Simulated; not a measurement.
# F on Al2Ru (101), part 3 of 3

The task, for Al2Ru: cut and relax a (101) slab, then find where and how strongly F adsorbs.

DFT r2SCAN, scalar-relativistic, plane waves, PAW. Earlier steps stand in the parts before.

### Step 7. F put at a hollow (nearest Al) site

Contents of input.yaml:

```yaml
crystal:
  lattice:
    - [3.12182051, 0.0, 0.0]
    - [-1.560910255, 4.5017637688, 0.0]
    - [0.0, 0.0, 26.7862389771]
  atoms:
    - { symbol: Al, position: [0.7000790474, 0.4001580947, 0.3173271174] }
    - { symbol: Al, position: [0.4201447564, 0.8402895129, 0.3521100494] }
    - { symbol: Ru, position: [0.1202238038, 0.2404476076, 0.3893764024] }
    - { symbol: Al, position: [0.8203028512, 0.6406057023, 0.4266427554] }
    - { symbol: Al, position: [0.5434475887, 0.0869560662, 0.4622500337] }
    - { symbol: Ru, position: [0.2424257026, 0.4847454409, 0.4974610446] }
    - { symbol: Al, position: [0.9439404849, 0.8877262362, 0.5360790478] }
    - { symbol: Al, position: [0.6637934226, 0.3303669187, 0.5756562323] }
    - { symbol: Ru, position: [0.3763677673, 0.7526691701, 0.6017147439] }
    - { symbol: F, position: [0.8055096524, 0.611901753, 0.6442739102] }
basis:
  ecutwfc: 500
kpoints:
  mp_grid: { grid: [10, 7, 1] }
hamiltonian:
  xc: r2scan
scf:
  occupations: { method: gaussian, width: 0.1 }
output:
  forces: true
  eigenvalues: true
  write_density: true
  write_potential: true
  elf: true
  volumetric_format: npy
relax:
  adjacent_minimum: "off"
  f_tol: 0.03
  max_steps: 70
  constraints: [{ sites: [0, 1, 2, 3] }]
efield:
  axis: 3
  dipole_correction: true
  ramp_width: 0.04
```

Started as:

```
$ dft run input.yaml --threads 2 --pin off --max-ram 5120MiB --backend cpu --events-out ev --progress --plain --runs-dir out
```

Output:

```text
Warning: RAYON_NUM_THREADS=2 ignored (pool sized by the plan → 2); use --threads N
Engine: dft, x86_64-unknown-linux-gnu
Pseudopotentials: kind: paw
Pseudopotential: Al, paw, valence charge 3, recommended cutoff 500 eV (meta_gga), Al.paw
Pseudopotential: Ru, paw, valence charge 16, recommended cutoff 500 eV (meta_gga), Ru.paw
Pseudopotential: F, paw, valence charge 7, recommended cutoff 500 eV (meta_gga), F.paw
Functional definition: r2SCAN
  parameter k0 = 0.174
  parameter k1 = 0.065
  parameter a1 = 4.9479
  exchange = r2scan_x(k0 = k0, k1 = k1, a1 = a1)
  correlation = r2scan_c
Crystal: 10 atoms, lattice volume = 376.446 Å³
Basis set: ecut = 500 eV, 9581 PW (Γ), exchange–correlation on 96×144×800 points (64 copies of the dense FFT grid, shifted against one another)
Bands: 47, of which v1, the nominal top of the filled ones, is band 37 counted from 1 (36 counted from 0)
Symmetry: 1 space group operations
Space group: P1 (ITA 1), of the structure as read, at distance tolerance 7.2e-5 Å
k-points: 36 of 70 (time reversal used)
Non-local potential: Al, projectors of the file, l = 0: 2, l = 1: 2, l = 2: 1
Non-local potential: Ru, projectors of the file, l = 0: 3, l = 1: 2, l = 2: 2, l = 3: 1
Non-local potential: F, projectors of the file, l = 0: 2, l = 1: 2, l = 2: 1
PAW form: soft (Blöchl's): semilocal exchange-correlation on the pseudo side does not see the compensation charge
PAW frozen core: Al, regenerated for the run's functional (the file was generated under x = pbe(κ = 0.804, μ = 0.2195149727645171), c = pbe(β = 0.06672455060314922))
PAW frozen core: Ru, regenerated for the run's functional (the file was generated under x = pbe(κ = 0.804, μ = 0.2195149727645171), c = pbe(β = 0.06672455060314922))
PAW frozen core: F, regenerated for the run's functional (the file was generated under x = pbe(κ = 0.804, μ = 0.2195149727645171), c = pbe(β = 0.06672455060314922))
PAW one-centre angular grid: Al, 302 points (default); XC on 160 Gauss nodes
PAW one-centre angular grid: Ru, 590 points (default); XC on 160 Gauss nodes
PAW one-centre angular grid: F, 302 points (default); XC on 160 Gauss nodes
Initial density: superposition of atomic densities (neutral atoms: chi_scale 0, normalization atom), corrected by the library's trained network
Initial wavefunctions: pseudopotential atomic-orbital guess
Functional: x = r2scan, c = r2scan; τ floored in thin density (d = 2e-4 eV/Å³)
SCF iter   1: F=—  HF=-21725.334599 eV  |F-HF|=—  |Δ(HF+E_count)|=         —  Δρ=1.05e-2  dr2=8.14e-1  dr2_τ=1.44e-1  ethr=1.77e-3  p=-0.042 e·Å  D=-2.04e-2 V/Å  ΔV_dip=0.55 eV  dr2_dipole=1.97e-1  V_vac-E_F(+/−)=4.62/4.08 eV  ⟨swp⟩=10.2  Hψ=9091  notcnv=0  defer=8
efield: sawtooth ramp at fractional position 0.9608 (placed from the atoms, in the widest stretch of the axis that holds none; the zero of the levels goes with the place), width 0.0400; the density the first Hamiltonian is built on has a dipole p = -0.042 e·Å; the dipole correction subtracts the counter field D = -2.04e-2 V/Å, which shifts the + side's vacuum level by +0.55 eV against the − side's; the planar-averaged density in the ramp window peaks in size at 6.4e-6 e/Å³
preconditioner: auto → LDOS  [metal: Δε(μ)=0.008 eV  Ē_g=6.800 eV  σ=0.100 eV  W_gap=0.04  n_scr=42 (ndim 8)  ℏωp=13.1 eV  f_vac=0.571  D(μ)=5.60/eV (n_scr^D=26)  β→1.0]
SCF iter   2: F=—  HF=-21725.407344 eV  |F-HF|=—  |Δ(HF+E_count)|=   7.27e-2  Δρ=7.48e-3  dr2=1.62e-1  dr2_τ=1.59e-2  ethr=1.11e-3  p=-0.028 e·Å  D=-1.33e-2 V/Å  ΔV_dip=0.36 eV  dr2_dipole=1.37e-2  V_vac-E_F(+/−)=4.69/4.34 eV  ⟨swp⟩=3.1  Hψ=3431  notcnv=0  defer=138
SCF iter   3: F=—  HF=-21725.389915 eV  |F-HF|=—  |Δ(HF+E_count)|=   1.74e-2  Δρ=3.49e-3  dr2=4.64e-2  dr2_τ=2.43e-3  ethr=2.22e-4  p=-0.031 e·Å  D=-1.50e-2 V/Å  ΔV_dip=0.40 eV  dr2_dipole=2.21e-3  V_vac-E_F(+/−)=4.69/4.29 eV  ⟨swp⟩=2.0  Hψ=2953  notcnv=0  defer=138
SCF iter   4: F=—  HF=-21725.385303 eV  |F-HF|=—  |Δ(HF+E_count)|=   4.61e-3  Δρ=2.26e-3  dr2=2.35e-2  dr2_τ=6.66e-4  ethr=6.36e-5  p=-0.032 e·Å  D=-1.52e-2 V/Å  ΔV_dip=0.41 eV  dr2_dipole=5.27e-4  V_vac-E_F(+/−)=4.71/4.30 eV  ⟨swp⟩=2.7  Hψ=2765  notcnv=0  defer=138
SCF iter   5: F=—  HF=-21725.384866 eV  |F-HF|=—  |Δ(HF+E_count)|=   4.37e-4  Δρ=1.81e-3  dr2=1.84e-2  dr2_τ=6.15e-4  ethr=3.22e-5  p=-0.032 e·Å  D=-1.56e-2 V/Å  ΔV_dip=0.42 eV  dr2_dipole=8.78e-7  V_vac-E_F(+/−)=4.73/4.31 eV  ⟨swp⟩=2.0  Hψ=2184  notcnv=0  defer=138
SCF iter   6: F=—  HF=-21725.382248 eV  |F-HF|=—  |Δ(HF+E_count)|=   2.62e-3  Δρ=8.96e-4  dr2=3.83e-3  dr2_τ=1.22e-4  ethr=2.52e-5  p=-0.034 e·Å  D=-1.63e-2 V/Å  ΔV_dip=0.44 eV  dr2_dipole=3.76e-7  V_vac-E_F(+/−)=4.76/4.32 eV  ⟨swp⟩=2.5  Hψ=2551  notcnv=0  defer=138
SCF iter   7: F=—  HF=-21725.382460 eV  |F-HF|=—  |Δ(HF+E_count)|=   2.12e-4  Δρ=3.92e-4  dr2=1.43e-3  dr2_τ=3.34e-5  ethr=5.24e-6  p=-0.038 e·Å  D=-1.83e-2 V/Å  ΔV_dip=0.49 eV  dr2_dipole=2.13e-4  V_vac-E_F(+/−)=4.81/4.32 eV  ⟨swp⟩=2.0  Hψ=2726  notcnv=0  defer=136
SCF iter   8: F=—  HF=-21725.382357 eV  |F-HF|=—  |Δ(HF+E_count)|=   1.03e-4  Δρ=1.59e-4  dr2=2.76e-4  dr2_τ=4.08e-6  ethr=1.96e-6  p=-0.039 e·Å  D=-1.87e-2 V/Å  ΔV_dip=0.50 eV  dr2_dipole=2.81e-5  V_vac-E_F(+/−)=4.82/4.32 eV  ⟨swp⟩=2.2  Hψ=2145  notcnv=0  defer=136
SCF iter   9: F=—  HF=-21725.382378 eV  |F-HF|=—  |Δ(HF+E_count)|=   2.08e-5  Δρ=6.11e-5  dr2=2.48e-5  dr2_τ=7.12e-7  ethr=3.78e-7  p=-0.039 e·Å  D=-1.90e-2 V/Å  ΔV_dip=0.51 eV  dr2_dipole=4.20e-7  V_vac-E_F(+/−)=4.83/4.32 eV  ⟨swp⟩=2.2  Hψ=2300  notcnv=0  defer=136
SCF iter  10: F=-21725.382386 eV  HF=-21725.382388 eV  |F-HF|=2.21e-6  |Δ(HF+E_count)|=   1.02e-5  Δρ=3.23e-5  dr2=6.07e-6  dr2_τ=1.77e-7  ethr=3.08e-8  p=-0.040 e·Å  D=-1.91e-2 V/Å  ΔV_dip=0.51 eV  dr2_dipole=6.90e-7  V_vac-E_F(+/−)=4.83/4.32 eV  ⟨swp⟩=26.5  Hψ=19827  notcnv=0
SCF 1 converged in 10 iterations: F = -21725.382386 eV  dr2 = 6.07e-6
  Residual-converged pass: ⟨swp⟩=1.0  Hψ=1837  notcnv=0  max |occ|·‖R‖ = 7.0e-9 eV (tolerance 1.0e-8 eV)  dr2=6.07e-6  dr2_τ=1.77e-7  dr2_onsite=1.12e-7  max |Δocc| = 2.8e-10
relax step   1: F+E_penalty+E_count = -21725.38238590 eV  Δ(F+E_penalty+E_count) = +0.000e0 eV  max|allowed force component| = 2.603e0 eV/Å  Δτ_max = 0.0000 Å  (10 SCF iters, dr2 threshold 2.25e-5 eV, accepted)
[... from here on, the SCF cycles and remarks between the steps are left out, and one step in 2 is shown ...]
relax step   2: F+E_penalty+E_count = -21725.75349331 eV  Δ(F+E_penalty+E_count) = -3.711e-1 eV  max|allowed force component| = 8.694e-1 eV/Å  Δτ_max = 0.1939 Å  (9 SCF iters, dr2 threshold 1.00e-4 eV, accepted)
relax step   4: F+E_penalty+E_count = -21725.95301383 eV  Δ(F+E_penalty+E_count) = -9.917e-2 eV  max|allowed force component| = 9.920e-1 eV/Å  Δτ_max = 0.1923 Å  (6 SCF iters, dr2 threshold 6.89e-5 eV, accepted)
relax step   6: F+E_penalty+E_count = -21726.35453537 eV  Δ(F+E_penalty+E_count) = -2.172e-1 eV  max|allowed force component| = 1.450e0 eV/Å  Δτ_max = 0.1972 Å  (6 SCF iters, dr2 threshold 1.00e-4 eV, accepted)
relax step   8: F+E_penalty+E_count = -21726.62166593 eV  Δ(F+E_penalty+E_count) = -6.082e-2 eV  max|allowed force component| = 4.648e-1 eV/Å  Δτ_max = 0.1975 Å  (7 SCF iters, dr2 threshold 2.52e-5 eV, accepted)
relax step  10: F+E_penalty+E_count = -21726.82632492 eV  Δ(F+E_penalty+E_count) = -1.240e-1 eV  max|allowed force component| = 5.357e-1 eV/Å  Δτ_max = 0.1940 Å  (6 SCF iters, dr2 threshold 1.00e-4 eV, accepted)
relax step  12: F+E_penalty+E_count = -21726.97470954 eV  Δ(F+E_penalty+E_count) = -1.795e-2 eV  max|allowed force component| = 6.642e-1 eV/Å  Δτ_max = 0.1941 Å  (6 SCF iters, dr2 threshold 8.21e-5 eV, accepted)
relax step  14: F+E_penalty+E_count = -21726.99642769 eV  Δ(F+E_penalty+E_count) = -9.226e-3 eV  max|allowed force component| = 5.769e-2 eV/Å  Δτ_max = 0.0273 Å  (5 SCF iters, dr2 threshold 5.40e-5 eV, accepted)
relax step  16: F+E_penalty+E_count = -21726.99678453 eV  Δ(F+E_penalty+E_count) = -7.520e-5 eV  max|allowed force component| = 2.684e-3 eV/Å  Δτ_max = 0.0025 Å  (6 SCF iters, accepted)
[... 2 lines left out ...]
efield: sawtooth ramp at fractional position 0.9608 (kept from the solve that this one continues, or follows in the run), width 0.0400; the density the first Hamiltonian is built on has a dipole p = -0.086 e·Å; the dipole correction subtracts the counter field D = -4.13e-2 V/Å, which shifts the + side's vacuum level by +1.11 eV against the − side's; the planar-averaged density in the ramp window peaks in size at 2.5e-6 e/Å³
[... 2 lines left out ...]
SCF 17 converged in 2 iterations: F = -21726.996785 eV  dr2 = 8.76e-9
WARN: The output density's exchange-correlation potential varies sharply where the density is thin. Do not read a vacuum level from v_tot or v_xc, or from such a field of the output density. On a cell that repeats whose density bears no net charge and no dipole along the vacuum's axis use v_es (v_loc + v_h of the components); under efield.dipole_correction with no amplitude use v_es + v_field, which holds any external_charges[].barrier, or the levels of the report's work_function block, which leave it out; under a non-zero efield.amplitude the vacuum is tilted and has no level; on a cell that repeats and bears such a dipole with no correction it is tilted too, and efield.dipole_correction with no amplitude gives each side of its ramp a level where efield: is served; in a cell that repeats whose density bears a net charge (total_charge, or a fill off its count) it is curved and has none; of a slab under crystal.periodic whose density bears no net charge use v_es, which has a level on each side, short of where the two are joined; of another it falls or rises all the way out and has none; of a slab beside external_charges read slab_vacuum_level instead, which it has where they leave it neutral. The grid or the basis barely resolves most such structure, and the values can differ between equally converged runs; as a rule a tighter scf.convergence.dr2_threshold does not remove it. Where the density itself ripples (under the LDA too) a higher basis.ecutwfc lessens it. The files hold the spikes' plane waves up to the density's cutoff. Files: v_tot_of_output_density and the like, and their columns of v_z.tsv (output.write_potential); v_xc_of_output_density and the like, and their columns of v_comp_z.tsv (output.write_potential_components). Measured: with its Gaussian average of σ = 0.25 Å subtracted twice, the exchange-correlation potential is over 0.1 eV at 5975 of the grid points where the equally averaged density (valence and model cores) is under 1e-3 e/Å³, and 0.367 eV at the most among them, at an averaged density of 2.5e-9 e/Å³. The input density's (outcome.potential() and, of a run that writes arrays, v_tot and v_xc) is over 0.1 eV, so measured, at 386 points of its own thin density, 0.247 eV at the most. See output.write_potential in the manual, Limitations
SCF converged after 2 iterations
Free energy (F): -21726.996785 eV
Harris-Foulkes:  -21726.996785 eV  (|F-HF|=5.86e-9)
Internal energy: -21726.980314 eV  (E = F + TS)
E sigma→0 (E₀):  -21726.988549 eV
Entropy (-TS):   -0.016471 eV (-1.647 meV/atom)
Fermi energy:    1.608783 eV
Dipole field:    D = -0.041293 V/Å  (p = -0.085905 e·Å, saw-weighted, corrected)
Work function:   Φ+ = 5.3841 eV   Φ− = 4.2780 eV
Levels:          The Fermi level and band energies are counted from a zero that moves with the ramp; work functions are not
--- Per-component energies (eV) ---
  E_band       = -1343.533685
  E_kinetic    = 1904.926293
  E_local      = -72910.174755  (includes V_loc(G=0)·N_el)
  E_nonlocal   = 1165.208379
  E_hartree    = 35155.472278
  E_xc         = -854.837628
  E_vxc        = -1108.875812  (∫ρ·V_xc dr)
  E_paw        = -13482.500993  (= ΣΔE_a)
  E_vpaw       = -780.820075  (= ΣTr[D̂ρ^β])
  E_aug_tail   = 0.001290  (compensation charges beyond the density's cutoff)
  E_vtau       = 73.921934  (kinetic-family band-sum trace: ∫τ·v_τ [+ j·A + Jᵃ·Aᵃ] dr)
  E_efield     = 0.001774  (sawtooth field / dipole correction)
  E_vefield    = 1.335828  (∫n·V_field dr)
  E_ewald      = 27296.247955
  E_core_change = -1.324907  (= ΣΔE_core)
  E_smearing   = -0.016471  (= −TS)
  E_closure    = -0.000000  (closes the sum)
  Σ components = -21726.996785   (vs F -21726.996785, Δ=0.00e0)
--- Forces (eV/Å), atoms counted from 1 ---
  atom   1  Al    -0.00032856     0.38152144     0.16329788
  atom   2  Al     0.00491063    -0.01504185    -0.14548555
  atom   3  Ru     0.00000468    -0.48070335    -0.42555649
  atom   4  Al    -0.00457942     0.11384022     0.40810116
  atom   5  Al     0.00000498     0.00124343    -0.00036071
  atom   6  Ru     0.00000356    -0.00075120     0.00030017
  atom   7  Al    -0.00001129    -0.00074124    -0.00119264
  atom   8  Al    -0.00000784     0.00107347    -0.00041185
  atom   9  Ru    -0.00000131    -0.00013547     0.00273457
  atom  10  F      0.00000188    -0.00030140    -0.00138360
  max |Σ_I F_I| component: 4.29e-5 eV/Å
--- Band table (eV; the first three rows and the last of 36) ---
[... 4 lines left out ...]
--- Relaxed structure (16 steps of the walk, 16 accepted, 0 SCFs on fresh bases) ---
  F+E_penalty+E_count = -21726.99678453 eV   max|allowed force component| = 2.684e-3 eV/Å
  atoms:
    - { symbol: Al, position: [0.7000790474, 0.4001580947, 0.31732711739999997] }
    - { symbol: Al, position: [0.42014475640000004, 0.8402895129, 0.3521100494] }
    - { symbol: Ru, position: [0.12022380380000001, 0.24044760760000003, 0.3893764024] }
    - { symbol: Al, position: [0.8203028512, 0.6406057023, 0.4266427554] }
    - { symbol: Al, position: [0.5452623576310268, 0.09067162455625516, 0.4614593893849338] }
    - { symbol: Ru, position: [0.2407267253000656, 0.4818120187470154, 0.49801494174349115] }
    - { symbol: Al, position: [0.9482821466988745, 0.8969233143291533, 0.534192172715111] }
    - { symbol: Al, position: [0.6787176975316316, 0.3578477541006622, 0.5798888469243304] }
    - { symbol: Ru, position: [0.3913345880362843, 0.783079626987785, 0.6001807454416634] }
    - { symbol: F, position: [0.5933567725430356, 0.187198499655593, 0.640988136157506] }
```

Wall time 41 min (2 threads of Intel Xeon at 2.50GHz (Skylake/Cascade Lake), shared host); peak memory 1.7 GiB.

Step by step:

```
step  energy from step 1 (eV/cell)  largest force component (eV/Å)
   1                        0.0000                          2.6027
   2                       -0.3711                          0.8694
   3                       -0.4715                          0.7860
   4                       -0.5706                          0.9920
   5                       -0.7549                          1.2979
   6                       -0.9721                          1.4497
   7                       -1.1785                          0.4795
   8                       -1.2393                          0.4648
   9                       -1.3199                          0.4159
  10                       -1.4439                          0.5357
  11                       -1.5744                          0.3917
  12                       -1.5923                          0.6642
  13                       -1.6048                          0.3929
  14                       -1.6140                          0.0577
  15                       -1.6143                          0.0366
  16                       -1.6144                          0.0027
```

Step 1 is the start.

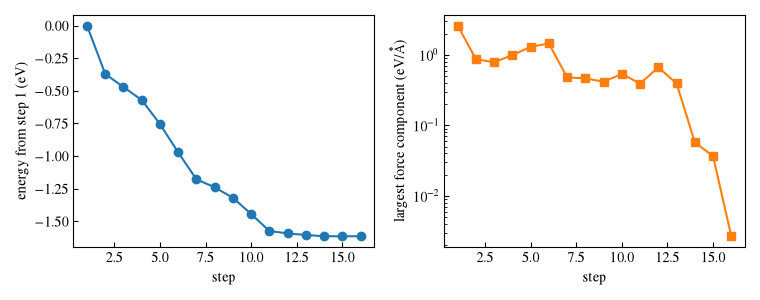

Energy and largest force along the relaxation.

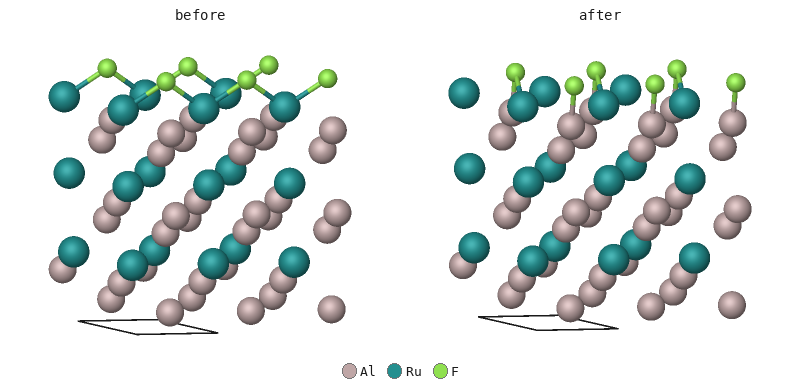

The structure before (left) and after (right) the relaxation, drawn at the same scale.

Read from this run: work function 5.38 eV (top face), 4.28 eV (bottom face); dipole along +c -0.086 e·Å per cell.

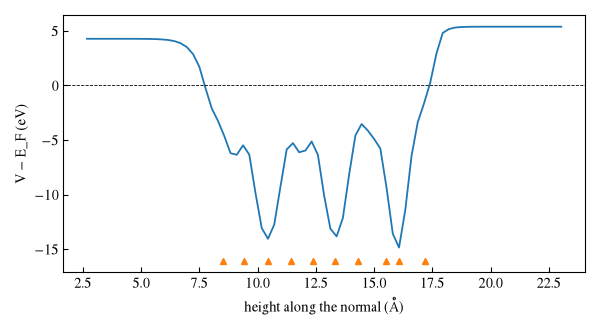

Plane-averaged electrostatic potential energy of an electron across the slab, counted from the Fermi level; triangles mark the atomic planes. The flat parts are the vacuum levels.

Axes a, b and c in the maps are those of this run's conventional cell (a, b, c = 9.004, 3.122, 26.786 Å).

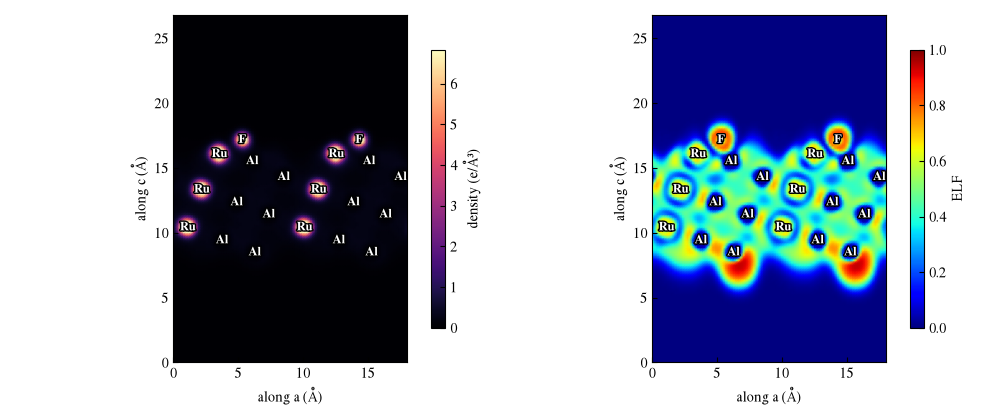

Density (left) and ELF (right) in a lattice plane of the grid's cell (edges 9.00 and 26.79 Å, at 0.000 of the third edge), which holds Al and Ru and F. Only atoms in the plane are labelled; the density scale stops at 6.83 e/Å³. Both are smooth fields of the valence electrons: close to the nuclei they are not physical.

Maxima of ELF outside the ion cores: 0.94 beside Al, off the lines to its neighbours, 1.2 Å from Al; 0.84 in the shell around F, 0.5 Å from F; 0.76 on the Al–Al line, 1.2 Å from Al.

### Step 8. F: energies by site

The adsorption energy counts from the clean slab and the free F (-805.977 eV, from a separate run in a box, with its spin free); negative means bound. Places are fractions of a and b; there is one adsorbate per 14.1 Å². Heights count from the highest slab atom, and bonded means within 1.25 times the sum of covalent radii.

```csv
start,ends at,E_ads (eV),height (Å),shortest contact (Å),"Δφ, top (eV)",Δ dipole (e·Å)
"top (Ru) at (0.38, 0.75)","(0.59, 0.19), 2 bonded",-4.98,1.09,F–Al 1.81,+1.42,-0.110
"hollow (nearest Al) at (0.81, 0.61)","(0.59, 0.19), 2 bonded",-4.98,1.09,F–Al 1.81,+1.42,-0.110
```

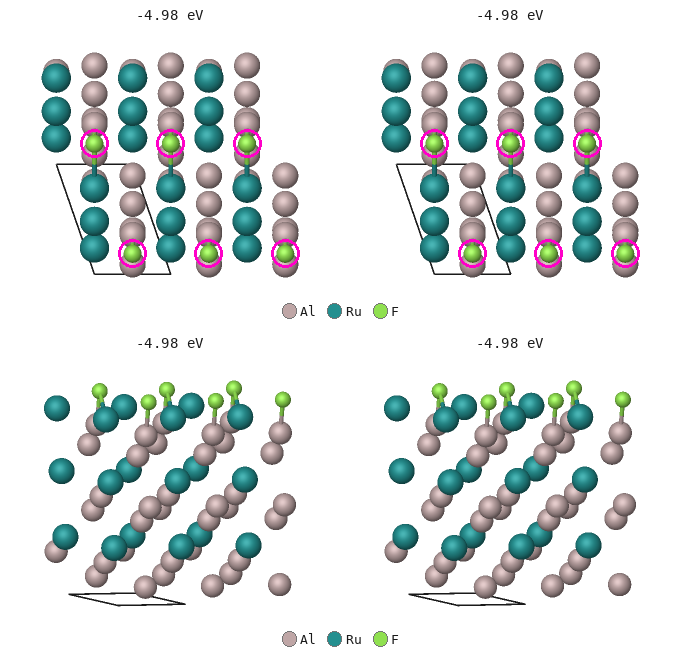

The relaxed ends in the table's order, from above (the anchoring atom ringed) and from the side. 3×2 surface cells are drawn, with atoms on the cell's edges repeated; the outline under the slab is one cell, and the vacuum is left out.

### Step 9. Results

What follows sums up all 3 parts.

| quantity | value |
| --- | --- |
| clean slab: work function | 3.97 eV (top face), 4.27 eV (bottom face) |
| clean slab: dipole along +c | 0.024 e·Å per cell |
| F: lowest end | E_ads -4.98 eV, from the hollow (nearest Al) start, 2 bonded, 1.09 Å high |

**Reading.** F binds with 4.98 eV at best, a strong chemical bond when counted from the free atom, not from the element's molecule or solid; the ends span 0.00 eV. On the way to the lowest end the anchoring atom slid 1.9 Å from where it was put. It raises the work function by 1.42 eV, as a dipole layer with its negative end outwards does. The slab runs have no spin polarisation, while the free adsorbate has its spin; a moment that survived on the surface would lower E_ads. A start on a symmetric site keeps its symmetry, so an end may be a saddle point and not a minimum. The final runs have no spin polarisation, so no magnetic state was tried and one may lie lower.
